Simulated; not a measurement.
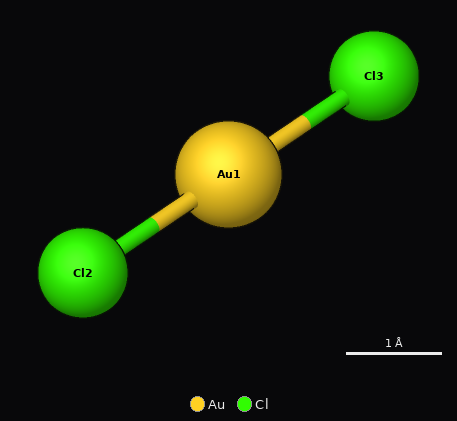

Figure 1. The input geometry (ball-and-stick view, seen at an oblique angle; atoms are numbered from 1 in the order of the input). Sticks mark near contacts.

**Molecular dynamics, with input and output: AuCl2**

- system: AuCl2, multiplicity 2
- method: UKS revPBE-d3bjatm/def2-SVP

The geometry comes from this level: PBE0-D4/def2-TZVP. Figures and captions count atoms from 1; the log counts them from 0 in places.

### What the program printed
```
Functional definition: revPBE
  name "revPBE"
  cite "Zhang & Yang, Phys. Rev. Lett. 80, 890 (1998) doi:10.1103/PhysRevLett.80.890"
  cite "Perdew, Burke & Ernzerhof, Phys. Rev. Lett. 77, 3865 (1996) doi:10.1103/PhysRevLett.77.3865"
  parameter kappa = 1.245
  parameter beta = 0.06672455060314922
  exchange = pbe_x(kappa = kappa, mu = beta*pi^2/3)
  correlation = pbe_c(beta = beta)
these checks for a lower state are left out or cut short: starts
710 factors; their error is unknown
mean field evaluation 1: about -28729.2079 eV, gradient 6.6e0 eV
mean field evaluation 2: about -28728.7436 eV, gradient 1.1e1 eV
mean field evaluation 4: about -28729.4178 eV, gradient 2.4e0 eV
mean field evaluation 8: about -28729.4345 eV, gradient 1.6e0 eV
mean field evaluation 16: about -28729.4217 eV, gradient 6.1e-5 eV
mean field evaluation 32: about -28729.4217 eV, gradient 1.1e-4 eV
mean field -28729.42169318 eV, -1055.7867737230 hartree, gradient 4.7e-8 eV, S^2 0.751179; 0 other end points of the search recorded, 0 dependent functions left out
the calculation of the forces begins
reference -28729.42173591 eV, -1055.7867752932 hartree; 27, 26 occupied and 41, 42 virtual orbitals, 710 factors
md step     0: t =     0.00 fs  T =   500.0 K  F+E_penalty+E_count = -28729.59067815 eV  E_kin = 0.064630 eV  conserved = -28729.52604815 eV  (231 SCF iters)
these checks for a lower state are left out or cut short: starts, cluster_reference, orbital_swaps, neighbouring_geometries, increment
710 factors; their error is unknown
mean field -28729.42405939 eV, -1055.7868606794 hartree, gradient 5.5e-11 eV, S^2 0.751179; 0 other end points of the search recorded, 0 dependent functions left out
[... from here on the field's lines of each further geometry are left out, up to the last ...]
md step     1: t =     0.50 fs  T =   517.9 K  F+E_penalty+E_count = -28729.59299832 eV  E_kin = 0.066950 eV  conserved = -28729.52604872 eV  (123 SCF iters)
md step     2: t =     1.00 fs  T =   535.7 K  F+E_penalty+E_count = -28729.59529107 eV  E_kin = 0.069242 eV  conserved = -28729.52604923 eV  (82 SCF iters)
md step     3: t =     1.50 fs  T =   553.1 K  F+E_penalty+E_count = -28729.59754731 eV  E_kin = 0.071498 eV  conserved = -28729.52604970 eV  (123 SCF iters)
md step     4: t =     2.00 fs  T =   570.2 K  F+E_penalty+E_count = -28729.59975869 eV  E_kin = 0.073709 eV  conserved = -28729.52605011 eV  (123 SCF iters)
md step     5: t =     2.50 fs  T =   586.9 K  F+E_penalty+E_count = -28729.60191774 eV  E_kin = 0.075867 eV  conserved = -28729.52605060 eV  (121 SCF iters)
md step     6: t =     3.00 fs  T =   603.2 K  F+E_penalty+E_count = -28729.60401735 eV  E_kin = 0.077966 eV  conserved = -28729.52605091 eV  (112 SCF iters)
md step     7: t =     3.50 fs  T =   618.9 K  F+E_penalty+E_count = -28729.60605151 eV  E_kin = 0.080000 eV  conserved = -28729.52605119 eV  (123 SCF iters)
md step     8: t =     4.00 fs  T =   634.1 K  F+E_penalty+E_count = -28729.60801479 eV  E_kin = 0.081963 eV  conserved = -28729.52605141 eV  (124 SCF iters)
md step     9: t =     4.50 fs  T =   648.7 K  F+E_penalty+E_count = -28729.60990247 eV  E_kin = 0.083851 eV  conserved = -28729.52605163 eV  (112 SCF iters)
md step    10: t =     5.00 fs  T =   662.7 K  F+E_penalty+E_count = -28729.61171063 eV  E_kin = 0.085659 eV  conserved = -28729.52605207 eV  (86 SCF iters)
md step    11: t =     5.50 fs  T =   676.0 K  F+E_penalty+E_count = -28729.61343521 eV  E_kin = 0.087383 eV  conserved = -28729.52605218 eV  (86 SCF iters)
md step    12: t =     6.00 fs  T =   688.7 K  F+E_penalty+E_count = -28729.61507353 eV  E_kin = 0.089021 eV  conserved = -28729.52605226 eV  (86 SCF iters)
md step    13: t =     6.50 fs  T =   700.7 K  F+E_penalty+E_count = -28729.61662312 eV  E_kin = 0.090571 eV  conserved = -28729.52605231 eV  (86 SCF iters)
md step    14: t =     7.00 fs  T =   712.0 K  F+E_penalty+E_count = -28729.61808199 eV  E_kin = 0.092030 eV  conserved = -28729.52605233 eV  (88 SCF iters)
the calculation of the forces begins
reference -28729.45149223 eV, -1055.7878688179 hartree; 27, 26 occupied and 41, 42 virtual orbitals, 710 factors
these checks for a lower state are left out or cut short: starts
710 factors; their error is unknown
mean field -28729.45144935 eV, -1055.7878672421 hartree, gradient 6.6e-11 eV, S^2 0.751182; 0 other end points of the search recorded, 0 dependent functions left out
the calculation of the forces begins
reference -28729.45149223 eV, -1055.7878688179 hartree; 27, 26 occupied and 41, 42 virtual orbitals, 710 factors
md step    15: t =     7.50 fs  T =   722.5 K  F+E_penalty+E_count = -28729.61944855 eV  E_kin = 0.093396 eV  conserved = -28729.52605233 eV  (63 SCF iters)
```

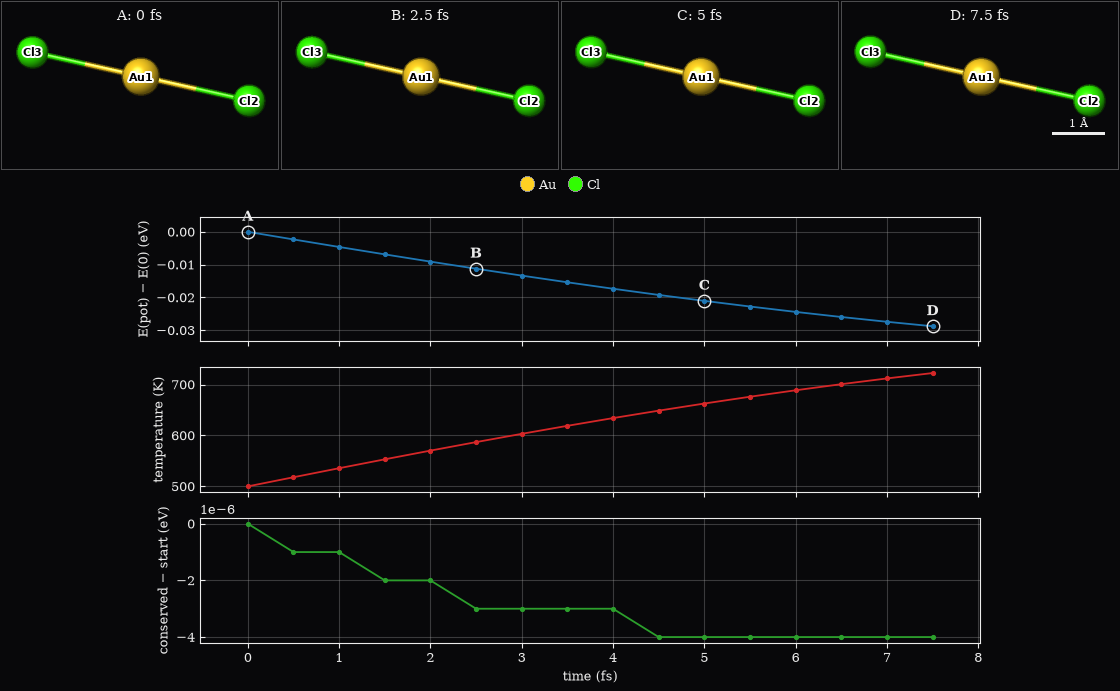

Figure 2. Frames of the molecular dynamics (ball-and-stick, seen at an oblique angle) above the curves, on which the letters mark them. The trajectory kept here has 16 frames over 7.5 fs. The temperature starts at 500 K, ranges from 500 to 723 K and averages 681 K over the second half. The potential energy ends 0.029 eV below its first value. The conserved quantity stays within 4e-06 eV. After an unweighted best fit of the last frame on the first, the root-mean-square displacement is 0.02 Å.

```
Total energy: -28729.61949143 eV, -1055.7940426744 hartree
Atom 0 at     0.004246    -0.006675    -0.001173 Å, force    -0.661304     0.638533     0.027930 eV/Å
Atom 1 at     1.593781    -1.519798    -0.059933 Å, force     0.857870    -0.822392    -0.033938 eV/Å
Atom 2 at    -1.617520     1.556846     0.066395 Å, force    -0.196566     0.183859     0.006008 eV/Å
Dipole moment:     0.016762    -0.017572    -0.001244 e Å
Checks for a lower state left out: starts
```

### Trajectory as extended XYZ (Å, eV, eV/Å), 16 frames, from step=0 to step=15
```
3
Properties=species:S:1:pos:R:3:forces:R:3 step=0 time_fs=0.0 energy=-28729.59068 temperature=500.0
Au    0.0000    0.0000    0.0000    0.0008  -0.0007   0.0000
Cl    1.5889   -1.5223   -0.0625    0.8151  -0.7809  -0.0321
Cl   -1.5889    1.5223    0.0625   -0.8159   0.7817   0.0321
3
Properties=species:S:1:pos:R:3:forces:R:3 step=1 time_fs=0.5 energy=-28729.59300 temperature=517.9
Au    0.0003   -0.0005   -0.0001   -0.0511   0.0491   0.0021
Cl    1.5888   -1.5217   -0.0623    0.8260  -0.7914  -0.0325
Cl   -1.5905    1.5243    0.0628   -0.7749   0.7423   0.0305
3
Properties=species:S:1:pos:R:3:forces:R:3 step=2 time_fs=1.0 energy=-28729.59529 temperature=535.7
Au    0.0006   -0.0009   -0.0002   -0.1023   0.0984   0.0041
Cl    1.5888   -1.5212   -0.0621    0.8358  -0.8009  -0.0329
Cl   -1.5922    1.5264    0.0630   -0.7335   0.7025   0.0288
3
Properties=species:S:1:pos:R:3:forces:R:3 step=3 time_fs=1.5 energy=-28729.59755 temperature=553.1
Au    0.0009   -0.0014   -0.0002   -0.1528   0.1469   0.0062
Cl    1.5888   -1.5208   -0.0619    0.8446  -0.8093  -0.0333
Cl   -1.5939    1.5285    0.0633   -0.6918   0.6624   0.0271
3
Properties=species:S:1:pos:R:3:forces:R:3 step=4 time_fs=2.0 energy=-28729.59976 temperature=570.2
Au    0.0012   -0.0019   -0.0003   -0.2024   0.1946   0.0082
Cl    1.5889   -1.5204   -0.0618    0.8522  -0.8167  -0.0336
Cl   -1.5957    1.5307    0.0635   -0.6498   0.6221   0.0254
3
Properties=species:S:1:pos:R:3:forces:R:3 step=5 time_fs=2.5 energy=-28729.60192 temperature=586.9
Au    0.0015   -0.0023   -0.0004   -0.2510   0.2414   0.0102
Cl    1.5891   -1.5201   -0.0616    0.8588  -0.8230  -0.0339
Cl   -1.5975    1.5329    0.0638   -0.6077   0.5815   0.0236
3
Properties=species:S:1:pos:R:3:forces:R:3 step=6 time_fs=3.0 energy=-28729.60402 temperature=603.2
Au    0.0018   -0.0028   -0.0005   -0.2985   0.2872   0.0122
Cl    1.5893   -1.5198   -0.0614    0.8641  -0.8281  -0.0341
Cl   -1.5994    1.5352    0.0640   -0.5656   0.5409   0.0219
3
Properties=species:S:1:pos:R:3:forces:R:3 step=7 time_fs=3.5 energy=-28729.60605 temperature=618.9
Au    0.0021   -0.0032   -0.0006   -0.3448   0.3318   0.0141
Cl    1.5895   -1.5195   -0.0612    0.8683  -0.8321  -0.0343
Cl   -1.6013    1.5375    0.0643   -0.5235   0.5003   0.0201
3
Properties=species:S:1:pos:R:3:forces:R:3 step=8 time_fs=4.0 energy=-28729.60802 temperature=634.1
Au    0.0024   -0.0037   -0.0006   -0.3897   0.3752   0.0160
Cl    1.5899   -1.5194   -0.0611    0.8713  -0.8350  -0.0344
Cl   -1.6032    1.5398    0.0645   -0.4816   0.4598   0.0183
3
Properties=species:S:1:pos:R:3:forces:R:3 step=9 time_fs=4.5 energy=-28729.60990 temperature=648.7
Au    0.0027   -0.0041   -0.0007   -0.4333   0.4173   0.0179
Cl    1.5902   -1.5193   -0.0609    0.8731  -0.8367  -0.0345
Cl   -1.6052    1.5422    0.0648   -0.4398   0.4195   0.0166
3
Properties=species:S:1:pos:R:3:forces:R:3 step=10 time_fs=5.0 energy=-28729.61171 temperature=662.7
Au    0.0029   -0.0046   -0.0008   -0.4754   0.4580   0.0197
Cl    1.5907   -1.5192   -0.0607    0.8736  -0.8373  -0.0345
Cl   -1.6072    1.5446    0.0651   -0.3982   0.3793   0.0148
3
Properties=species:S:1:pos:R:3:forces:R:3 step=11 time_fs=5.5 energy=-28729.61343 temperature=676.0
Au    0.0032   -0.0050   -0.0009   -0.5159   0.4972   0.0214
Cl    1.5912   -1.5192   -0.0606    0.8729  -0.8367  -0.0345
Cl   -1.6092    1.5470    0.0653   -0.3570   0.3394   0.0130
3
Properties=species:S:1:pos:R:3:forces:R:3 step=12 time_fs=6.0 energy=-28729.61507 temperature=688.7
Au    0.0035   -0.0054   -0.0009   -0.5548   0.5350   0.0231
Cl    1.5917   -1.5193   -0.0604    0.8710  -0.8349  -0.0344
Cl   -1.6113    1.5494    0.0656   -0.3162   0.2999   0.0113
3
Properties=species:S:1:pos:R:3:forces:R:3 step=13 time_fs=6.5 energy=-28729.61662 temperature=700.7
Au    0.0037   -0.0059   -0.0010   -0.5921   0.5711   0.0248
Cl    1.5924   -1.5194   -0.0602    0.8679  -0.8319  -0.0343
Cl   -1.6133    1.5519    0.0659   -0.2758   0.2608   0.0095
3
Properties=species:S:1:pos:R:3:forces:R:3 step=14 time_fs=7.0 energy=-28729.61808 temperature=712.0
Au    0.0040   -0.0063   -0.0011   -0.6276   0.6057   0.0264
Cl    1.5930   -1.5196   -0.0601    0.8635  -0.8277  -0.0341
Cl   -1.6154    1.5544    0.0661   -0.2359   0.2221   0.0077
3
Properties=species:S:1:pos:R:3:forces:R:3 step=15 time_fs=7.5 energy=-28729.61945 temperature=722.5
Au    0.0042   -0.0067   -0.0012   -0.6613   0.6385   0.0279
Cl    1.5938   -1.5198   -0.0599    0.8579  -0.8224  -0.0339
Cl   -1.6175    1.5568    0.0664   -0.1966   0.1839   0.0060
```

This output came from the following input.

### The input
```yaml
crystal:
  periodic: [false, false, false]
  atoms:
    - {symbol: Au, position_ang: [-0.000032, -0.000007, -0.000012]}
    - {symbol: Cl, position_ang: [1.588925, -1.522286, -0.062500]}
    - {symbol: Cl, position_ang: [-1.588893, 1.522283, 0.062512]}
basis:
  gaussian: {orbitals: def2-SVP}
magnetization: {spin_polarized: true, initial_magnetization: 1}
hamiltonian: {xc: {name: revPBE}, dispersion: d3bjatm}
md: {timestep: 0.5 fs, n_steps: 15, ensemble: nve, temperature: 500, initial_velocities: maxwell_boltzmann, seed: 173}
scf: {omitted_lower_state_checks: [starts]}
```

Launched with:
```bash
dft run in.yaml --threads 4 --pin off --events-out ev --progress --plain --max-ram 3916MiB
```

### Results in brief

| quantity | value |
| --- | --- |
| outcome | finished |
| mean temperature over the second half | 681 K |
| trajectory | 15 steps, 7.5 fs |
| ensemble | nve |
| temperature in the input | 500 K |
| time step | 0.5 fs |
| potential energy (last step) | −28729.6195 eV |
| mean-field energy (last step) | −28729.4515 eV |
| dispersion energy (last step) | −0.1680 eV |
| ⟨S²⟩ (last step) | 0.751 |
| SCF solution under orbital rotations (last step) | stable |
| largest force (length of the vector) (last step) | 1.189 eV/Å |
| dipole moment (last step) | 0.12 D |
| hardware | 4 threads of Arm Neoverse V1, 23 GiB of memory available, shared host |
| wall time | 83 s (CPU time 5.3 min) |
| peak memory | 0.29 GiB |

### Notes

So short a trajectory is not equilibrated.
